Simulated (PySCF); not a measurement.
# BrF (bromine fluoride) at BHLYP/cc-pVTZ

What is the vertical ionisation energy of BrF (bromine fluoride) at BHLYP/cc-pVTZ? 

The calculation is run with PySCF 2.14.0.

4 further runs of the same task are left out: 4 set aside as unsound or not needed.

**Experimental background.**

NIST CCCBDB quotes, for the gas: dipole moment 1.42 D.

How close the calculation comes is told below.

## Step 1: Starting point

The species is BrF (2 atoms), meant as a singlet with charge 0. As SMILES, `FBr`. Geometry: relaxed at PBE0-D4/def2-TZVP.

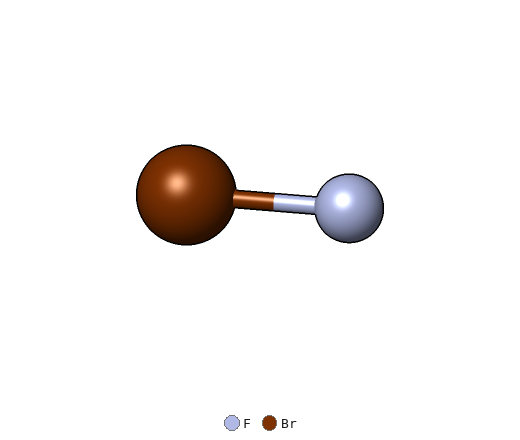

Viewed from a chosen angle; fluorine light blue, bromine brown.

## Step 2: The energy at BHLYP/cc-pVTZ

calc.py reads:

```python
from pyscf import gto, dft

molecule = gto.M(
    atom='''
F    0.000000   0.000000   0.023210
Br   0.000000   0.000000   1.776730
''',
    spin=0,
    verbose=3,
    charge=0,
    basis='cc-pvtz',
    max_memory=1860,
)

mf = dft.RKS(molecule)
mf.xc = 'bhandhlyp'
mf.grids.level = 5
mf.conv_tol = 1e-10
mf.kernel()
if not mf.converged:
    mf = mf.newton().run(mf.mo_coeff, mf.mo_occ)

e_tot = mf.e_tot
print('Final energy', e_tot)
```

Started as:

```
$ OMP_NUM_THREADS=1 python calc.py
```

The log of the run:

```text
converged SCF energy = -2673.96853319846
Final energy -2673.968533198456
```

It took 5.1 s on 1 thread of Arm Neoverse V2, shared host; peak memory 0.34 GiB.

## Step 3: The doublet cation at the same level

calc.py reads:

```python
from pyscf import gto, dft

mol = gto.M(
    atom='F -0.000000 -0.000000 0.023210; Br 0.000000 0.000000 1.776730',
    verbose=4,
    spin=1,
    basis='cc-pvtz',
    charge=1,
    max_memory=1860,
)

mf = dft.UKS(mol, xc='bhandhlyp')
mf.grids.level = 5
mf.conv_tol = 1e-10
mf.kernel()
if not mf.converged:
    mf = mf.newton().run(mf.mo_coeff, mf.mo_occ)

energy = mf.e_tot
print('E(%s) = %.9f' % ('BHLYP', energy))
```

Started as:

```
$ OMP_NUM_THREADS=1 python calc.py
```

The log of the run:

```text
PySCF version 2.14.0

[INPUT] num. atoms = 2
[INPUT] num. electrons = 43
[INPUT] charge = 1
[INPUT] spin (= nelec alpha-beta = 2S) = 1
[INPUT] symmetry False subgroup None
[INPUT] Mole.unit = angstrom
[INPUT] Symbol           X                Y                Z      unit          X                Y                Z       unit  Magmom
[INPUT]  1 F      0.000000000000   0.000000000000   0.023210000000 AA    0.000000000000   0.000000000000   0.043860543351 Bohr   0.0
[INPUT]  2 Br     0.000000000000   0.000000000000   1.776730000000 AA    0.000000000000   0.000000000000   3.357533097298 Bohr   0.0

nuclear repulsion = 95.0606901773576
number of shells = 19
number of NR pGTOs = 153
number of NR cGTOs = 73
basis = cc-pvtz
ecp = {}

******** <class 'pyscf.dft.uks.UKS'> ********
method = UKS
initial guess = minao
damping factor = 0
level_shift factor = 0
DIIS = <class 'pyscf.scf.diis.CDIIS'>
diis_start_cycle = 1
diis_space = 8
diis_damp = 0
SCF conv_tol = 1e-10
SCF conv_tol_grad = None
SCF max_cycles = 50
direct_scf = True
direct_scf_tol = 1e-13
number electrons alpha = 22  beta = 21
XC library pyscf.dft.libxc version 7.0.0
    S. Lehtola, C. Steigemann, M. J.T. Oliveira, and M. A.L. Marques.,  SoftwareX 7, 1–5 (2018)
XC functionals = bhandhlyp
    Defined through Gaussian implementation.
radial grids:
    Treutler-Ahlrichs [JCP 102, 346 (1995); DOI:10.1063/1.469408] (M4) radial grids
[... 12 lines left out ...]
WARN: beta  nocc = 21  HOMO -0.331722839927097 >= LUMO -0.331722839927092
[... 1 line left out ...]
WARN: HOMO -0.331722839927094 >= LUMO -0.331722839927092
[... 58 lines left out ...]
converged SCF energy = -2673.53072448437  <S^2> = 0.75466738  2S+1 = 2.0046619
E(BHLYP) = -2673.530724484
```

Run time: 11 s. Hardware: 1 thread of Arm Neoverse V2, shared host; peak memory 0.35 GiB.

## Step 4: What came out

Level: BHLYP/cc-pVTZ.

| quantity | value |
| --- | --- |
| singlet BrF: total energy | -2673.96853 Eh |
| singlet BrF: dipole moment | 1.53 D |
| singlet BrF: HOMO energy | -10.16 eV |
| singlet BrF: LUMO energy | -2.08 eV |
| singlet BrF: HOMO–LUMO gap | 8.08 eV |
| doublet cation: total energy | -2673.53072 Eh |
| doublet cation: HOMO energy (highest over α and β) | -19.03 eV |
| doublet cation: LUMO energy (lowest over α and β) | -13.71 eV |
| doublet cation: ⟨S²⟩ | 0.755 |
| vertical ionisation energy (to the doublet cation) | 11.913 eV |

**Reading.** Removing an electron at fixed nuclei costs 11.91 eV (1149 kJ/mol). The negative HOMO energy of the first species, 10.16 eV, lies 1.75 eV below that difference. At BHLYP/cc-pVTZ: Experiment gives 1.42 D for the dipole moment (NIST CCCBDB), so the computed value is 0.11 D (8 %) too high.
